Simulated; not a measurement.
# Run report: TiO$_{2}$, single-point calculation (part 1 of 2)

TiO$_{2}$ (9 atoms in the cell), computed with DFT r2SCAN+U, scalar-relativistic, plane waves, PAW, Ueff = 4 eV on Ti d, spin-polarised.

The structure derives from a Materials Project entry. Figures and captions count atoms from 1; the log counts them from 0 in places.

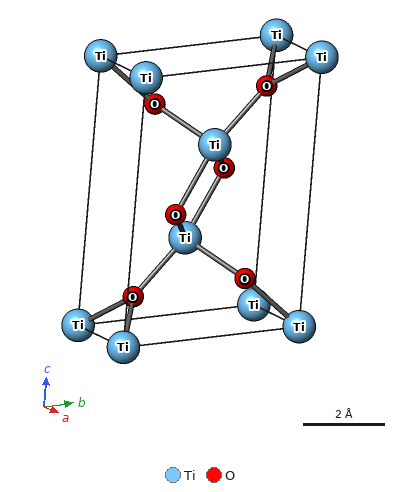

*The structure as given in the input (ball-and-stick view of the cell of the calculation, seen slightly off an axis). An atom can appear more than once, as a periodic image.*

The input
```yaml
crystal:
  lattice:
    - [2.9682645463, 0.0, 0.0]
    - [0.0002080834, 4.7076067549, 0.0]
    - [1.4835696211, 0.242353462, 7.0834647979]
  atoms:
    - { symbol: Ti, position: [0.66170814, 0.52047436, 0.68449636], spin: 1.0 }
    - { symbol: Ti, position: [0.34464021, 0.48025965, 0.31695987], spin: 1.0 }
    - { symbol: Ti, position: [0.00337187, 0.00038881, 0.00070319], spin: 1.0 }
    - { symbol: O, position: [0.56802567, 0.81530006, 0.87282718] }
    - { symbol: O, position: [0.22940715, 0.70300728, 0.54951473] }
    - { symbol: O, position: [0.90649721, 0.69183699, 0.19517157] }
    - { symbol: O, position: [0.10123624, 0.30895342, 0.80624322] }
    - { symbol: O, position: [0.77792634, 0.29772875, 0.45187807] }
    - { symbol: O, position: [0.44003816, 0.18543769, 0.1285388] }
basis:
  ecutwfc: 500
kpoints:
  mp_grid: { grid: [6, 4, 6] }
hamiltonian:
  xc: r2scan
  hubbard: { sites: [{ species: Ti, l: d, u_eff: 4.0 }] }
scf:
  occupations: { method: gaussian, width: 0.1 }
  lower_state_search: "off"
output:
  forces: true
  stress: true
  eigenvalues: true
  populations: true
magnetization:
  spin_polarized: true
```

Machine: 2 threads of Intel Xeon @ 2.70GHz, 189 GiB of memory available, shared host.

Launch command:
```bash
dft run input.yaml --threads 2 --pin off --max-ram 5120MiB --backend cpu --events-out ev --progress --plain --runs-dir out
```

Log
```
Ti: projections on atomic orbitals take those of the free atom [Ne] 3s2 3p6 3d2 4s2, of charge +0.00 (hamiltonian.pseudopotentials.projection_atoms); the dataset's partial waves leave at most 4.1e-7 of an orbital's norm unspanned inside its sphere
O: projections on atomic orbitals take those of the free atom [He] 2s2 2p4, of charge +0.00 (hamiltonian.pseudopotentials.projection_atoms); the dataset's partial waves leave at most 1.9e-8 of an orbital's norm unspanned inside its sphere
Engine: dft, x86_64-unknown-linux-gnu
Pseudopotentials: kind: paw
Pseudopotential: Ti, paw, valence charge 12, recommended cutoff 500 eV (meta_gga), Ti.paw
Pseudopotential: O, paw, valence charge 6, recommended cutoff 500 eV (meta_gga), O.paw
Functional definition: r2SCAN
  parameter k0 = 0.174
  parameter k1 = 0.065
  parameter a1 = 4.9479
  exchange = r2scan_x(k0 = k0, k1 = k1, a1 = a1)
  correlation = r2scan_c
Crystal: 9 atoms, lattice volume = 98.980 Å³
Basis set: ecut = 500 eV, 2535 PW (Γ), exchange–correlation on 96×144×216 points (64 copies of the dense FFT grid, shifted against one another)
Bands: 47, of which v1, the nominal top of the filled ones, is band 36 counted from 1 (35 counted from 0)
Symmetry: 1 space group operations
Space group: P1 (ITA 1), of the structure as read, at distance tolerance 4.6e-5 Å
Magnetic group: BNS 1.1 (UNI 1), of the structure as read, at distance tolerance 4.6e-5 Å
k-points: 76 of 144 (time reversal used)
Non-local potential: Ti, projectors of the file, l = 0: 3, l = 1: 2, l = 2: 3, l = 3: 1
Non-local potential: O, projectors of the file, l = 0: 2, l = 1: 2, l = 2: 1
PAW form: soft (Blöchl's): semilocal exchange-correlation on the pseudo side does not see the compensation charge
PAW frozen core: Ti, regenerated for the run's functional (the file was generated under x = pbe(κ = 0.804, μ = 0.2195149727645171), c = pbe(β = 0.06672455060314922))
PAW frozen core: O, regenerated for the run's functional (the file was generated under x = pbe(κ = 0.804, μ = 0.2195149727645171), c = pbe(β = 0.06672455060314922))
PAW one-centre angular grid: Ti, 590 points (default); XC on 160 Gauss nodes
PAW one-centre angular grid: O, 302 points (default); XC on 160 Gauss nodes
Initial density: superposition of atomic densities (chi_scale 0.1, normalization cell, long waves kept (reshape's long-wave potential 0.06 eV rms))
Starting moments: Σ|m| = 3 μB on 3 of 9 sites
Initial wavefunctions: pseudopotential atomic-orbital guess
Functional: x = r2scan, c = r2scan; τ floored in thin density (d = 2e-4 eV/Å³)
SCF iter   1: F=-10923.078473 eV  HF=-10928.631682 eV  |F-HF|=5.55e0  |Δ(HF+E_count)|=         —  Δρ=7.27e-2 (↑7.27e-2 ↓5.80e-2)  dr2=1.07e1  dr2_τ=4.53e-1  dr2_m=1.63e0  M=0.000 μB ∫|m|=1.056 μB  β_m=0.30  ethr=3.10e-3  ⟨swp⟩=5.9  Hψ=28236  notcnv=0
preconditioner: auto → Resta (q_TF=auto, 2.587 Å⁻¹)  ε∞=5.7  [insulator: Δε(μ)=3.374 eV  Ē_g=11.886 eV  σ=0.100 eV  W_gap=1.00  n_scr=30 (ndim 8)  ℏωp=25.9 eV  f_vac=0.001  D(μ)=0.00/eV (n_scr^D=0)  ε∞_Penn≈5.7]
spin=Collinear: Resta preconditioning applied to the charge; magnetization (m = ρ↑ − ρ↓) channel mixes plain (no charge-response kernel on spin).
SCF iter   2: F=-10927.997501 eV  HF=-10927.956499 eV  |F-HF|=4.10e-2  |Δ(HF+E_count)|=   6.75e-1  Δρ=4.00e-2 (↑4.00e-2 ↓3.67e-2)  dr2=2.34e0  dr2_τ=6.15e-2  dr2_m=7.76e-1  M=0.000 μB ∫|m|=1.131 μB  β_m=0.30  ethr=3.10e-3  ⟨swp⟩=2.7  Hψ=14294  notcnv=0  defer=322  κ⁻¹=1.0e0(r=1)
SCF iter   3: F=-10928.661333 eV  HF=-10928.358302 eV  |F-HF|=3.03e-1  |Δ(HF+E_count)|=   4.02e-1  Δρ=2.83e-2 (↑2.43e-2 ↓2.83e-2)  dr2=7.20e-1  dr2_τ=2.96e-2  dr2_m=3.96e-1  M=0.000 μB ∫|m|=1.060 μB  β_m=0.30  ethr=3.10e-3  ⟨swp⟩=2.0  Hψ=11475  notcnv=0  defer=322  κ⁻¹=1.1e-2(r=2)
SCF iter   4: F=-10928.781567 eV  HF=-10928.639385 eV  |F-HF|=1.42e-1  |Δ(HF+E_count)|=   2.81e-1  Δρ=1.94e-2 (↑1.94e-2 ↓1.46e-2)  dr2=1.23e-1  dr2_τ=6.97e-3  dr2_m=2.42e-1  M=0.000 μB ∫|m|=0.830 μB  β_m=0.30  ethr=1.00e-3  ⟨swp⟩=2.1  Hψ=11349  notcnv=0  defer=322  κ⁻¹=2.1e-3(r=3)
SCF iter   5: F=-10928.871533 eV  HF=-10928.743451 eV  |F-HF|=1.28e-1  |Δ(HF+E_count)|=   1.04e-1  Δρ=1.27e-2 (↑1.24e-2 ↓1.27e-2)  dr2=2.01e-2  dr2_τ=3.63e-3  dr2_m=1.37e-1  M=0.000 μB ∫|m|=0.725 μB  β_m=0.30  ethr=1.71e-4  ⟨swp⟩=2.2  Hψ=13278  notcnv=0  defer=320  κ⁻¹=6.1e-4(r=4)
SCF iter   6: F=-10928.890596 eV  HF=-10928.814992 eV  |F-HF|=7.56e-2  |Δ(HF+E_count)|=   7.15e-2  Δρ=9.68e-3 (↑9.68e-3 ↓9.59e-3)  dr2=4.27e-3  dr2_τ=1.70e-3  dr2_m=8.31e-2  M=0.000 μB ∫|m|=0.613 μB  β_m=0.30  ethr=2.80e-5  ⟨swp⟩=2.3  Hψ=11570  notcnv=0  defer=320  κ⁻¹=1.2e-4(r=5)
SCF iter   7: F=-10928.900738 eV  HF=-10928.856085 eV  |F-HF|=4.47e-2  |Δ(HF+E_count)|=   4.11e-2  Δρ=7.90e-3 (↑7.17e-3 ↓7.90e-3)  dr2=2.14e-3  dr2_τ=9.81e-4  dr2_m=5.11e-2  M=0.000 μB ∫|m|=0.524 μB  β_m=0.30  ethr=5.93e-6  ⟨swp⟩=2.1  Hψ=11628  notcnv=0  defer=320
Mixer restart at iter 7: flushing history
spin-set hold released at iteration 7 (site moments contracting): the magnetisation degrees of freedom join the quasi-Newton model from the next iteration; the mixer history was flushed
SCF iter   8: F=-10928.908336 eV  HF=-10928.880191 eV  |F-HF|=2.81e-2  |Δ(HF+E_count)|=   2.41e-2  Δρ=6.12e-3 (↑5.90e-3 ↓6.12e-3)  dr2=6.95e-4  dr2_τ=6.18e-4  dr2_m=3.26e-2  M=0.000 μB ∫|m|=0.446 μB  β_m=0.30  ethr=2.98e-6  ⟨swp⟩=2.2  Hψ=11489  notcnv=0  defer=320  κ⁻¹=1.0e0(r=1)
SCF iter   9: F=-10928.921982 eV  HF=-10928.919409 eV  |F-HF|=2.57e-3  |Δ(HF+E_count)|=   3.92e-2  Δρ=2.34e-3 (↑2.34e-3 ↓2.05e-3)  dr2=2.05e-4  dr2_τ=9.65e-5  dr2_m=4.31e-3  M=0.000 μB ∫|m|=0.193 μB  β_m=0.30  ethr=9.65e-7  ⟨swp⟩=3.0  Hψ=15124  notcnv=0  defer=320  κ⁻¹=8.3e-3(r=2)
SCF iter  10: F=-10928.923645 eV  HF=-10928.922405 eV  |F-HF|=1.24e-3  |Δ(HF+E_count)|=   3.00e-3  Δρ=1.52e-3 (↑1.51e-3 ↓1.52e-3)  dr2=4.52e-5  dr2_τ=4.63e-5  dr2_m=2.06e-3  M=0.000 μB ∫|m|=0.122 μB  β_m=0.30  ethr=2.85e-7  ⟨swp⟩=3.6  Hψ=15330  notcnv=0  defer=320  κ⁻¹=3.7e-3(r=3)
SCF iter  11: F=-10928.924603 eV  HF=-10928.924486 eV  |F-HF|=1.17e-4  |Δ(HF+E_count)|=   2.08e-3  Δρ=4.92e-4 (↑3.84e-4 ↓4.92e-4)  dr2=1.74e-5  dr2_τ=5.77e-6  dr2_m=1.69e-4  M=0.000 μB ∫|m|=0.036 μB  β_m=0.30  ethr=6.28e-8  ⟨swp⟩=3.0  Hψ=16216  notcnv=0  defer=320  κ⁻¹=1.5e-3(r=4)
SCF iter  12: F=-10928.924706 eV  HF=-10928.924685 eV  |F-HF|=2.10e-5  |Δ(HF+E_count)|=   1.99e-4  Δρ=1.33e-4 (↑1.33e-4 ↓1.30e-4)  dr2=7.36e-6  dr2_τ=4.58e-7  dr2_m=9.16e-6  M=0.000 μB ∫|m|=0.007 μB  β_m=0.30  ethr=2.42e-8  ⟨swp⟩=3.0  Hψ=15585  notcnv=0  defer=320  κ⁻¹=1.0e-4(r=5)
SCF iter  13: F=-10928.924712 eV  HF=-10928.924708 eV  |F-HF|=3.33e-6  |Δ(HF+E_count)|=   2.34e-5  Δρ=5.76e-5 (↑5.76e-5 ↓5.12e-5)  dr2=1.45e-6  dr2_τ=7.93e-8  dr2_m=1.46e-6  M=0.000 μB ∫|m|=0.002 μB  β_m=0.30  ethr=1.02e-8  ⟨swp⟩=2.5  Hψ=13044  notcnv=0  defer=320  κ⁻¹=2.0e-5(r=6)
SCF iter  14: F=-10928.924713 eV  HF=-10928.924713 eV  |F-HF|=9.46e-8  |Δ(HF+E_count)|=   4.21e-6  Δρ=1.25e-5 (↑1.25e-5 ↓1.01e-5)  dr2=1.58e-7  dr2_τ=3.96e-9  dr2_m=5.12e-8  M=0.000 μB ∫|m|=0.000 μB  β_m=0.30  ethr=2.02e-9  ⟨swp⟩=3.3  Hψ=16121  notcnv=0  defer=320  κ⁻¹=1.1e-6(r=7)
iter 15 did not close the SCF: its close was put off for a magnetic moment that had not settled (scf_convergence_deferred on its scf_iter line)
SCF iter  15: F=-10928.924713 eV  HF=-10928.924713 eV  |F-HF|=3.57e-8  |Δ(HF+E_count)|=   1.21e-7  Δρ=6.23e-6 (↑6.23e-6 ↓5.04e-6)  dr2=2.55e-8  dr2_τ=1.24e-9  dr2_m=1.62e-8  M=0.000 μB ∫|m|=0.000 μB  β_m=0.30  ethr=1.39e-10  ⟨swp⟩=10.9  Hψ=28661  notcnv=0  κ⁻¹=2.6e-7(r=8)
iter 16 did not close the SCF: its close was put off for a magnetic moment that had not settled (scf_convergence_deferred on its scf_iter line)
SCF iter  16: F=-10928.924713 eV  HF=-10928.924713 eV  |F-HF|=8.28e-9  |Δ(HF+E_count)|=   3.64e-8  Δρ=2.96e-6 (↑2.87e-6 ↓2.96e-6)  dr2=6.60e-9  dr2_τ=2.82e-10  dr2_m=5.58e-9  M=0.000 μB ∫|m|=0.000 μB  β_m=0.30  ethr=3.54e-11  ⟨swp⟩=2.0  Hψ=20779  notcnv=0  κ⁻¹=8.9e-8(r=8)
iter 17 did not close the SCF: its close was put off for a magnetic moment that had not settled (scf_convergence_deferred on its scf_iter line)
SCF iter  17: F=-10928.924713 eV  HF=-10928.924713 eV  |F-HF|=9.60e-10  |Δ(HF+E_count)|=   1.13e-8  Δρ=1.41e-6 (↑1.18e-6 ↓1.41e-6)  dr2=1.04e-9  dr2_τ=5.45e-11  dr2_m=1.23e-9  M=0.000 μB ∫|m|=0.000 μB  β_m=0.30  ethr=9.17e-12  ⟨swp⟩=1.7  Hψ=20377  notcnv=0  κ⁻¹=8.9e-7(r=8)
iter 18 did not close the SCF: its close was put off for a magnetic moment that had not settled (scf_convergence_deferred on its scf_iter line)
SCF iter  18: F=-10928.924713 eV  HF=-10928.924713 eV  |F-HF|=4.09e-10  |Δ(HF+E_count)|=   1.28e-9  Δρ=7.50e-7 (↑7.50e-7 ↓7.39e-7)  dr2=2.98e-10  dr2_τ=1.37e-11  dr2_m=3.77e-10  M=0.000 μB ∫|m|=0.000 μB  β_m=0.30  ethr=1.45e-12  ⟨swp⟩=1.0  Hψ=19136  notcnv=0  κ⁻¹=5.5e-8(r=8)
SCF iter  19: F=-10928.924713 eV  HF=-10928.924713 eV  |F-HF|=4.18e-11  |Δ(HF+E_count)|=  6.20e-10  Δρ=2.43e-7 (↑2.43e-7 ↓2.05e-7)  dr2=3.19e-11  dr2_τ=1.76e-12  dr2_m=3.55e-11  M=0.000 μB ∫|m|=0.000 μB  ethr=1.00e-12  ⟨swp⟩=1.0  Hψ=18223  notcnv=0
WARN: the starting moments were not kept: the SCF closed with an absolute magnetisation of 1.2e-5 μB, where they sum to 3 μB in size (3 sites). That is at most 0.1 of that sum. Measured as dr2_m measures the in/out step, that magnetisation stands 2.2e-11 eV from none, at or under the dr2_threshold of 1.0e-7 eV: it is no larger than a step whose dr2_m would equal this threshold. The system may hold no moment; this SCF shows only that its start led to no more than that. To try another start: raise the starting moments (crystal.atoms[].spin, magnetization.per_species, magnetization.initial_magnetization, or on a non-collinear deck that types none of these the spinor_matrix: blocks that start its atoms; where the total moment is fixed, keep their sum and leave initial_magnetization as it is; typed ones take the place of any that the run laid by itself, positive ones on a crystal's lanthanoids without a Hubbard term where scf.initial_density.shell_occupations: [] is typed) or, if the notice of its spin-set hold's release reads "site moments contracting" or "site moments show no strong build", lengthen the hold (scf.mixing.spin_hold: { on: { confirm: 4 } }). Each may lead to a state that holds a moment. A second SCF, from the converged charge density, with the starting moments and any scf.initial_density.shell_occupations laid on it anew, would have followed, and was not run: the deck does not ask for one (magnetization.retry_lost_moments is false, the default). To let it run, set magnetization.retry_lost_moments: true and run the deck again, where that key's refused combinations let it; where memory then withholds it, that run's warning says so.
SCF 1 converged in 19 iterations: F = -10928.924713 eV  dr2 = 3.19e-11
  greatest PAW one-centre occupation: 1.000 electrons in one spin orbital (limit 2), on the Ti atom at site 2 (counted from 0), in its partial waves of l = 0
```
